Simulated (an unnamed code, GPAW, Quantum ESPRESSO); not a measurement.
# The valence band of ZnO as photoemission sees it, part 8 of 8

What would valence photoemission of ZnO look like, and what sets its shape?

What experiments report for this system:
- Band energy, valence band maximum binding energy from linear extrapolation of XPS edge: 3.2 eV (XPS valence band; commercial powder drop-cast on glass; linear extrapolation of XPS edge; depends on Fermi level position and C 1s charge calibration). “XPS valence band observable light-responsive system for photocatalytic acid Red114 dye decomposition using a ZnO–Cu2O heterojunction”, 2024, pmc:11108845.
- Band energy, near-band-edge free-exciton emission peak: 3.34 eV (photoluminescence, 325 nm excitation; undoped bulk ZnO reference; 300 K; room-temperature free-exciton emission peak, not the band gap; undoped reference sample, not shown to be a bulk crystal). “Structural and Optical Characteristics of Highly UV-Blue Luminescent ZnNiO Nanoparticles Prepared by Sol–Gel Method”, 2020, pmc:7079612.
- Band energy, Zn 3d peak, binding energy below the Fermi level (EF from Au foil, some ambiguity as sample is insulating): 11 eV (valence-band photoemission; sintered polycrystalline bulk, scraped in situ; similar spectrum for 10% Co doping; 300 K; Fermi-level reference ambiguous because sample is insulating; one value quoted jointly for ZnO and Zn0.9Co0.1O; semicore photoemission peak). “Electronic structures of Zn1-xCoxO using photoemission and x-ray absorption spectroscopy”, 2003, arxiv:cond-mat/0307524.

unnamed code, Quantum ESPRESSO 7.5 and GPAW 26.7.0; DFT, LDA, plane-wave PAW, default files, scalar-relativistic (the session's first sound run).

So far, gap on the path (eV): step 2 (self-consistent run, DOS and bands, LDA) 0.736; step 7 (Quantum ESPRESSO: bands) 0.744; step 8 (GPAW, plane waves, LDA, GPAW) 0.704.

### 9. GPAW with atomic orbitals

This step: DFT, LDA, PAW datasets of GPAW, numerical atomic orbitals (LCAO), scalar-relativistic (GPAW 26.7.0).

An atomic-orbital basis pays off in large cells; this run shows what it costs in accuracy.

Input file run.py:

```python
import json
import numpy as np
from ase import Atoms
from ase.parallel import paropen
from gpaw import GPAW, PW, FermiDirac, Mixer, MixerDif, setup_paths

atoms = Atoms(['Zn', 'Zn', 'O', 'O'],
              cell=[[3.249308, 0.0, 0.0], [-1.624654, 2.813983, 0.0], [0.0, 0.0, 5.205709]],
              scaled_positions=[[0.666667, 0.333333, 0.0], [0.333333, 0.666667, 0.5], [0.333333, 0.666667, 0.87901], [0.666667, 0.333333, 0.37901]],
              pbc=(True, True, True))
params = dict(mode='lcao',
              xc='LDA',
              kpts={'size': (12, 12, 6), 'gamma': True},
              occupations=FermiDirac(0.02),
              nbands=-12,
              maxiter=200,
              txt='gs.txt',
              basis='dzp',
              h=0.2)
atoms.calc = calc = GPAW(**params)
atoms.get_potential_energy()
ef = calc.get_fermi_level()
nk, ns = len(calc.get_ibz_k_points()), calc.get_number_of_spins()
out = dict(free=atoms.get_potential_energy(force_consistent=True), ef=ef, nel=calc.get_number_of_electrons(), cell=atoms.cell[:], frac=atoms.get_scaled_positions(wrap=False),
           eig=[[calc.get_eigenvalues(k, s) for k in range(nk)] for s in range(ns)], forces=atoms.get_forces(apply_constraint=False))
dense = calc.fixed_density(kpts={'size': (12, 12, 8), 'gamma': True}, txt='dos.txt')
out['eig_dense'] = [[dense.get_eigenvalues(k, s) for k in range(len(dense.get_ibz_k_points()))] for s in range(ns)]
dos = dense.dos(shift_fermi_level=False)
e = ef + np.arange(-28, 12, 0.05)
out['e'], out['dos'] = e - ef, dos.raw_dos(e, width=0.1)
kpts = [[0.0, 0.0, 0.0], [0.05, 0.0, 0.0], [0.1, 0.0, 0.0], [0.15, 0.0, 0.0], ..., [0.333333, 0.333333, 0.0]]  # list cut here
bands = calc.fixed_density(kpts=kpts, symmetry='off', txt='bands.txt')
out['band_e'] = [[bands.get_eigenvalues(k, s) for k in range(len(kpts))] for s in range(ns)]
with paropen('out.json', 'w') as f:
    json.dump(out, f, default=lambda a: a.tolist())
```

The run is started by

```bash
$ OMP_NUM_THREADS=1 mpirun -n 4 gpaw python run.py > run.log
```

Numbers of over 12 decimals in the logs are rounded to 6 here.

The log of the run:

```text
__  _  _
 | _ |_)|_||  |
 |__||  | ||/\| - 26.7.0

units:  Angstrom and eV
cores:  4
OpenMP: True

Versions:

Paths:

Git-hashes:

OMP_NUM_THREADS: 1

Environment variables:
  GPAW_CPUPY:          False
  GPAW_DEBUG:          False
  GPAW_MPI_BACKEND:    cgpaw
  GPAW_MPI_OPTIONS:    None
  GPAW_NO_C_EXTENSION: False
  GPAW_NO_GPU_MPI:     False
  GPAW_TRACE:          False
  GPAW_USE_GPUS:       False

Input parameters:
  mode=LCAO(),
  basis={'default': 'dzp'},
  h=0.2,
  kpts=MonkhorstPack(size=(12, 12, 6), gamma=True),
  maxiter=200,
  nbands=-12,
  occupations=Occupations(name='fermi-dirac', width=0.02, fixmagmom=False),
  xc=XC(name='LDA')

        O

        Zn

           O

           Zn

Atoms  # Å, Bohr magnetons
|   | symbol |         x |        y |        z |    initial magnetic moments |
|---|--------|-----------|----------|----------|-----------------------------|
| 0 |     Zn |  1.624656 | 0.937993 | 0.000000 | ( 0.0000,  0.0000,  0.0000) |
| 1 |     Zn | -0.000002 | 1.875990 | 2.602854 | ( 0.0000,  0.0000,  0.0000) |
| 2 |      O | -0.000002 | 1.875990 | 4.575870 | ( 0.0000,  0.0000,  0.0000) |
| 3 |      O |  1.624656 | 0.937993 | 1.973016 | ( 0.0000,  0.0000,  0.0000) |

Unit cell  # Å
| periodic |         x |        y |        z |  lengths |     angles |
|----------|-----------|----------|----------|----------|------------|
|      yes |  3.249308 | 0.000000 | 0.000000 | 3.249308 |  90.000000 |
|      yes | -1.624654 | 2.813983 | 0.000000 | 3.249308 |  90.000000 |
|      yes |  0.000000 | 0.000000 | 5.205709 | 5.205709 | 120.000002 |

Number of symmetries: 1
Symmetry operations  # r_c * U_cc + t_c -> r_c
|   | kind |            matrix            |
|---|------|------------------------------|
| 0 |  E   |  1, 0, 0,  0, 1, 0,  0, 0, 1 |

BZ-sampling:
  Number of BZ points: 864
  Number of IBZ points: 436

  Monkhorst-Pack size: [12, 12, 6]
  Monkhorst-Pack shift: [0.041667, 0.041667, 0.083333]

K-points  # in reciprocal-cell coordinates
|     |                                coordinates |     weight |
|-----|--------------------------------------------|------------|
|   0 | ( -0.00000000,  -0.00000000,   0.00000000) | 0.00115741 |
|   1 | ( -0.00000000,  -0.00000000,   0.16666667) | 0.00231481 |
|   2 | ( -0.00000000,  -0.00000000,   0.33333333) | 0.00231481 |
|   3 | ( -0.00000000,  -0.00000000,   0.50000000) | 0.00115741 |
|   4 | ( -0.00000000,   0.08333333,  -0.33333333) | 0.00231481 |
|   5 | ( -0.00000000,   0.08333333,  -0.16666667) | 0.00231481 |
|   6 | ( -0.00000000,   0.08333333,   0.00000000) | 0.00231481 |
|   7 | ( -0.00000000,   0.08333333,   0.16666667) | 0.00231481 |
|   8 | ( -0.00000000,   0.08333333,   0.33333333) | 0.00231481 |
|   9 | ( -0.00000000,   0.08333333,   0.50000000) | 0.00231481 |
| ... |                                            |            |
[...]
basis functions: 68
Spin-components: 1 (collinear spins)
Bands:           30
Projectors:      22
Spin-degeneracy: 2
Datatype:        <class 'complex'>

  Storage: CPU
  Wave functions: 14_231_040 bytes (3_557_760 per core)

Parallelization:
  kpt:    4
  domain: 1
  band:   1

Density:
  Valence electrons: 36.0
  Components: 1
  Grid points: [16 16 28]
  Charge: 0.0  # |e|

Potential:
  Grid points: [16 16 28]

species:
  Zn:
    name:    Zinc
    Z:       30.0
    valence: 12
    core:    18
    charge:  0.0  # [|e|]
    file:    Zn.LDA.gz
    compensation charges:
      type: gauss
      rc: 0.37  # [Å]
      lmax: 2
    cutoffs:
      filter: 2.14  # [Å]
      core: 2.28  # [Å]
    projectors
    | kind |    occ | energy [eV] | rcut [Å] |
    |------|--------|-------------|----------|
    |   4s |  2.000 |      -6.218 |    1.286 |
    |   4p |  0.000 |      -1.230 |    1.270 |
    |   3d | 10.000 |     -10.426 |    1.180 |
    |    s |        |      20.994 |    1.286 |
    |    p |        |      25.981 |    1.270 |
    |    d |        |      16.786 |    1.180 |

    LCAO basis set for Zn:
      Name: dzp
      File: Zn.dzp.basis.gz
      Number of radial functions: 7
      Number of spherical harmonics: 21
        l=0, rc=8.1562 Bohr: 4s-sz confined orbital
        l=1, rc=12.4062 Bohr: 4p-sz confined orbital
        l=2, rc=4.3594 Bohr: 3d-sz confined orbital
        l=0, rc=4.7188 Bohr: 4s-dz split-valence wave
        l=1, rc=7.4844 Bohr: 4p-dz split-valence wave
        l=2, rc=2.8125 Bohr: 3d-dz split-valence wave
        l=1, rc=8.1562 Bohr: p-type Gaussian polarization
      Number of RI-basis functions 0

  O:
    name:    Oxygen
    Z:       8.0
    valence: 6
    core:    2
    charge:  0.0  # [|e|]
    file:    O.LDA.gz
    compensation charges:
      type: gauss
      rc: 0.21  # [Å]
      lmax: 2
    cutoffs:
      filter: 1.17  # [Å]
      core: 0.83  # [Å]
    projectors
    | kind |    occ | energy [eV] | rcut [Å] |
    |------|--------|-------------|----------|
    |   2s |  2.000 |     -23.752 |    0.688 |
    |   2p |  4.000 |      -9.195 |    0.598 |
    |    s |        |       3.459 |    0.688 |
    |    p |        |      18.016 |    0.598 |
    |    d |        |       0.000 |    0.619 |

    LCAO basis set for O:
      Name: dzp
      File: O.dzp.basis.gz
      Number of radial functions: 5
[...]
|   9 | ( -0.00000000,   0.08333333,   0.50000000) | 0.00231481 |
| ... |                                            |            |
| 435 | (  0.50000000,   0.50000000,   0.50000000) | 0.00115741 |

basis functions: 68
Spin-components: 1 (collinear spins)
Bands:           30
Projectors:      22
Spin-degeneracy: 2
Datatype:        <class 'complex'>

  Storage: CPU
  Wave functions: 14_231_040 bytes (3_557_760 per core)

Parallelization:
  kpt:    4
  domain: 1
  band:   1

Density:
  Valence electrons: 36.0
  Components: 1
  Grid points: [16 16 28]
  Charge: 0.0  # |e|

Potential:
  Grid points: [16 16 28]

species:
  Zn:
    name:    Zinc
    Z:       30.0
    valence: 12
    core:    18
    charge:  0.0  # [|e|]
    file:    Zn.LDA.gz
    compensation charges:
      type: gauss
      rc: 0.37  # [Å]
      lmax: 2
    cutoffs:
      filter: 2.14  # [Å]
      core: 2.28  # [Å]
    projectors
    | kind |    occ | energy [eV] | rcut [Å] |
    |------|--------|-------------|----------|
    |   4s |  2.000 |      -6.218 |    1.286 |
    |   4p |  0.000 |      -1.230 |    1.270 |
    |   3d | 10.000 |     -10.426 |    1.180 |
    |    s |        |      20.994 |    1.286 |
    |    p |        |      25.981 |    1.270 |
    |    d |        |      16.786 |    1.180 |

    LCAO basis set for Zn:
      Name: dzp
      File: Zn.dzp.basis.gz
      Number of radial functions: 7
      Number of spherical harmonics: 21
        l=0, rc=8.1562 Bohr: 4s-sz confined orbital
        l=1, rc=12.4062 Bohr: 4p-sz confined orbital
        l=2, rc=4.3594 Bohr: 3d-sz confined orbital
        l=0, rc=4.7188 Bohr: 4s-dz split-valence wave
        l=1, rc=7.4844 Bohr: 4p-dz split-valence wave
        l=2, rc=2.8125 Bohr: 3d-dz split-valence wave
        l=1, rc=8.1562 Bohr: p-type Gaussian polarization
      Number of RI-basis functions 0

  O:
    name:    Oxygen
    Z:       8.0
    valence: 6
    core:    2
    charge:  0.0  # [|e|]
    file:    O.LDA.gz
    compensation charges:
      type: gauss
      rc: 0.21  # [Å]
      lmax: 2
    cutoffs:
      filter: 1.17  # [Å]
      core: 0.83  # [Å]
    projectors
    | kind |    occ | energy [eV] | rcut [Å] |
    |------|--------|-------------|----------|
    |   2s |  2.000 |     -23.752 |    0.688 |
    |   2p |  4.000 |      -9.195 |    0.598 |
    |    s |        |       3.459 |    0.688 |
    |    p |        |      18.016 |    0.598 |
    |    d |        |       0.000 |    0.619 |

    LCAO basis set for O:
      Name: dzp
      File: O.dzp.basis.gz
      Number of radial functions: 5
      Number of spherical harmonics: 13
        l=0, rc=4.3438 Bohr: 2s-sz confined orbital
        l=1, rc=5.3906 Bohr: 2p-sz confined orbital
        l=0, rc=2.2969 Bohr: 2s-dz split-valence wave
        l=1, rc=2.8906 Bohr: 2p-dz split-valence wave
        l=2, rc=5.3906 Bohr: d-type Gaussian polarization
      Number of RI-basis functions 0

Reference energy: -101631.619544  # eV

eigensolver:
  <gpaw.new.lcao.eigensolver.LCAOEigensolver object at 0x4e73e5831c40>
density mixing:
  MSR1-Mixer
  Pratt-step length: 0.05
  Maximum mixing coefficient: 0.75
  Old densities: 10
  SVD Regularization: 0.005
  Good broyden scale: 1.0
  Trust region scale: 1.0
  Backstep threshold: 4.0
  History deletion threshold: 6.0
  Fourier metric: weight=20.0, sigma=0.015

occupation numbers:
  Fermi-Dirac:
    width: 0.0200  # eV

FastPoissonSolver using
    Stencil: 8*3+1=25 point O(h^6) finite-difference Laplacian
    FFT axes: [np.int64(0), np.int64(1), np.int64(2)]
    FST axes: []

xc functional:
  name: None
interpolation: tri-quintic # 5. degree polynomial

convergence criteria:
- Maximum [total energy] change in last 3 cyles: 0.0005 eV / valence electron
- Maximum integral of absolute [dens]ity change: 0.0001 electrons / valence electron
- Maximum integral of absolute [eigenst]ate change: 4e-08 eV^2 / valence electron
maximum number of iterations: 200

SCF iterations
|iter     |      energy | eigst |  dens |
|---------|-------------|-------|-------|
|iter:   1|  -20.790390 |      c|       |
|iter:   2|  -20.639802 |      c| -1.25 |
|iter:   3|  -20.269826 |      c| -1.30 |
|iter:   4|  -20.264244 |      c| -1.73 |
|iter:   5|  -20.260648c|      c| -2.09 |
|iter:   6|  -20.260651c|      c| -3.80 |
|iter:   7|  -20.260652c|      c| -4.16c|

Converged in 7 steps
Energy contributions relative to reference atoms: (reference = -101631.619544)

Energy contributions:
  Kinetic:          28.616086
  Coulomb:         -23.896776
  Zero:              0.677215
  External:          0.000000
  Xc:              -25.657176
  Entropy:          -0.000000
  Spinorbit:         0.000000
  ----------------------------
  Free energy:     -20.260652
  Extrapolated:    -20.260652

dipole moment: (0.000000, -0.000000, -8.217626)  # |e|*Ang

Fermi level: 3.853
Eigenvalues  # (at kpt = [-0.000, -0.000, 0.000])
| band index |      eig [eV] | occ [0-2] |
|------------|---------------|-----------|
|          0 |       -14.371 |     2.000 |
|        ... |               |           |
|         10 |        -0.905 |     2.000 |
|         11 |        -0.905 |     2.000 |
|         12 |        -0.627 |     2.000 |
|         13 |         2.664 |     2.000 |
|         14 |         2.678 |     2.000 |
|         15 |         3.425 |     2.000 |
|         16 |         3.482 |     2.000 |
|         17 |         3.498 |     2.000 |
|         18 |         4.222 |     0.000 |
[...]
|         22 |        16.324 |     0.000 |
|         23 |        17.590 |     0.000 |
|         24 |        17.597 |     0.000 |
|         25 |        17.600 |     0.000 |
|        ... |               |           |
|         29 |        25.019 |     0.000 |

Gap: 0.724 eV
Transition (v -> c):
  (s=0, k=0, n=17, [-0.00, -0.00, 0.00]) -> (s=0, k=0, n=18, [-0.00, -0.00, 0.00])
No difference between direct/indirect transitions

Forces  # eV/Ang
|        x |        y |        z |
|----------|----------|----------|
| -0.00125 |  0.00072 | -0.03818 |  # Zn   0
|  0.00125 | -0.00072 | -0.03818 |  # Zn   1
|  0.00338 | -0.00195 |  0.11055 |  # O    2
| -0.00338 |  0.00195 |  0.11055 |  # O    3

```

Numbers from this step:

```
free energy                  : -20.26 eV
Fermi energy                 : 3.853 eV
gap on the path              : 0.7243 eV
least direct gap on the path : 0.7243 eV
valence top on path          : 0 eV
gap from the DOS mesh        : 0.7243 eV
```

The electronic bands at the labelled points (eV, zero at the valence-band maximum; v1 is the highest filled band, c1 the lowest empty one):

```
    point     v4     v3     v2     v1    c1    c2
        Γ  -0.82  -0.07  -0.02   0.00  0.72  5.10
        M  -2.90  -2.32  -1.32  -0.84  5.69  6.79
        K  -3.58  -1.97  -1.97  -1.75  7.61  7.61
        Γ  -0.82  -0.07  -0.02   0.00  0.72  5.10
        A  -0.42  -0.42  -0.40  -0.40  3.40  3.40
        L  -1.54  -1.54  -1.39  -1.39  5.65  5.65
        H  -2.75  -2.75  -1.26  -1.26  7.93  7.93
        A  -0.42  -0.42  -0.40  -0.40  3.40  3.40
jump to L  -1.54  -1.54  -1.39  -1.39  5.65  5.65
        M  -2.90  -2.32  -1.32  -0.84  5.69  6.79
jump to H  -2.75  -2.75  -1.26  -1.26  7.93  7.93
        K  -3.58  -1.97  -1.97  -1.75  7.61  7.61
```

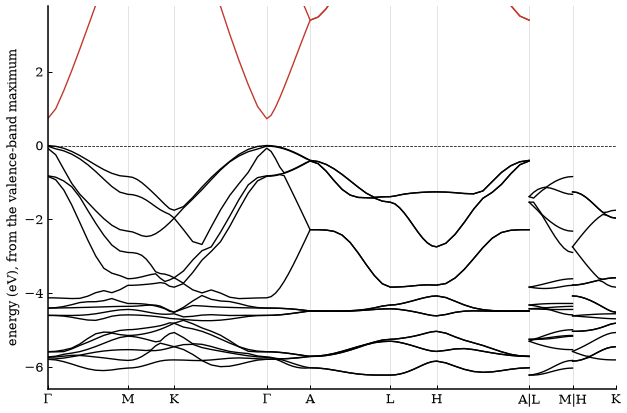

Electronic bands along the path; lines of filled and empty bands in two colours.

The DOS has structure finer than the step of the table below, so its rows give means over 2 eV, whole bins alone (the curve runs from -19.0 to 7.96 eV). Peaks (eV: height): -17.0: 8.93, -6.0: 9.53, -5.5: 15.0, -4.4: 19.6, -3.8: 4.62, -1.2: 5.68.

The DOS by E, zero at the valence-band maximum; means over each step:

```csv
E (eV),DOS (states/eV/cell)
-18,1.35
-16,0.646
-14,0
-12,0
-10,0
-8,0
-6,5.78
-4,5.76
-2,3.33
0,1.13
2,0.112
4,0.465
6,1.06
```

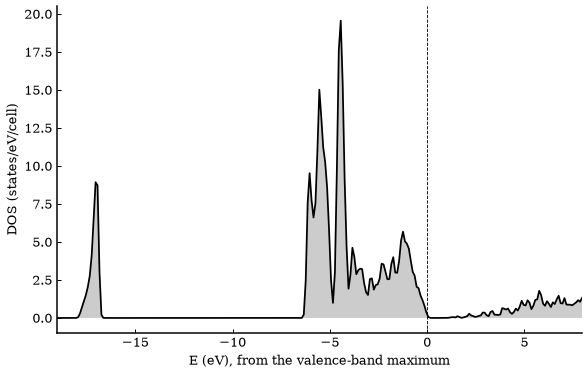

DOS, plotted against E.

### 10. One cell, several programs

Each program ran the same cell and functional with its own potentials and basis. Levels are from each run's zero of energy. The LCAO run uses a double-zeta polarised basis, which isn't converged: its levels can miss those of plane waves by tenths of an eV or more, filled ones included.

```
            quantity  unnamed   QE  GPAW  GPAW LCAO
gap on the path (eV)    0.74  0.74  0.70       0.72
```

### 11. Outcome

```yaml
least_gap_on_the_mesh_and_the_path: 0.74 eV
strongest_listed_peak_within_13_ev_of_the_zero_at_1486p7_ev: 4.5 eV binding, mostly Zn 3d
strongest_listed_peak_within_13_ev_of_the_zero_at_21p2_ev: 5.5 eV binding, mostly O 2p
zn_3d_centre_of_the_filled_part: -4.51 eV (10.0 states an atom)
lda_11_s_on_4_threads: gap 0.74 eV, highest Al Kα peak within 13 eV at 4.5 eV (Zn 3d)
coarse_dos_2p8_s_on_4_threads: gap 0.74 eV on a coarse mesh, an upper bound, highest Al Kα peak within 13 eV at 4.5 eV (Zn 3d)
qe: gap 0.74 eV, highest Al Kα peak within 13 eV at 4.5 eV (Zn 3d)
```

What this shows: ZnO is an insulator or semiconductor at the base level (gap 0.74 eV), and its valence spectrum changes with photon energy as the shells' cross sections do. At 21.2 eV the valence spectrum has its highest listed peaks within 10.8 eV at 1.2 eV (O 2p), 3.8 eV (O 2p), 4.4 eV (Zn 3d), 5.5 eV (O 2p) and 6.0 eV (O 2p). At 1486.7 eV the valence spectrum has its highest listed peaks within 13 eV at 4.5 eV (Zn 3d) and 5.5 eV (Zn 3d). The shell named is the one with most of the intensity, cross sections included, not always the one with most states there. In the main run, from 1486.7 eV towards hard X-rays the O 2s share grows by 25 points, as its cross section falls more slowly with photon energy than those of the shells it gains on. With coarser mesh for the DOS, the gap stays within 0.02 eV. The plane-wave programs agree on the gap on the path to 0.04 eV. No difference from the measured values is worked out, since they weren't matched one to one with these outputs. At 21.2 eV the area is led by O 2p (87 %), at 5414.7 eV by O 2s (43 %), a shell that the model's window at 21.2 eV leaves out. These are Kohn–Sham levels; self-energy shifts and satellites are missing. Semilocal functionals underbind filled localised shells, so the Zn 3d peak should lie deeper in a measurement, and spin–orbit coupling splits d and f lines of heavy atoms. Each run has its own recipe for the spectra (widths, photon energies, in some runs the light), so peak heights and places can differ between runs for that reason too. Semilocal Kohn–Sham gaps are too small as a rule.

[Logs are printed without paths, hosts, clocks, repeated set-up lines and the standing remarks that a program may print on its own settings, such as how far it seeks lower states.]

[Hosts, paths, dates, database ids (printed as entryN), source tags and the programs' standing remarks are cut or masked in the printed files.]

[Maps of the electrostatic potential energy from the unnamed code leave out the sawtooth potential of an applied field or a dipole correction, so their vacuum need not be flat; work functions include it.]

[Peak lists hold at most the 14 tallest peaks of each spectrum; further lines can be left out.]
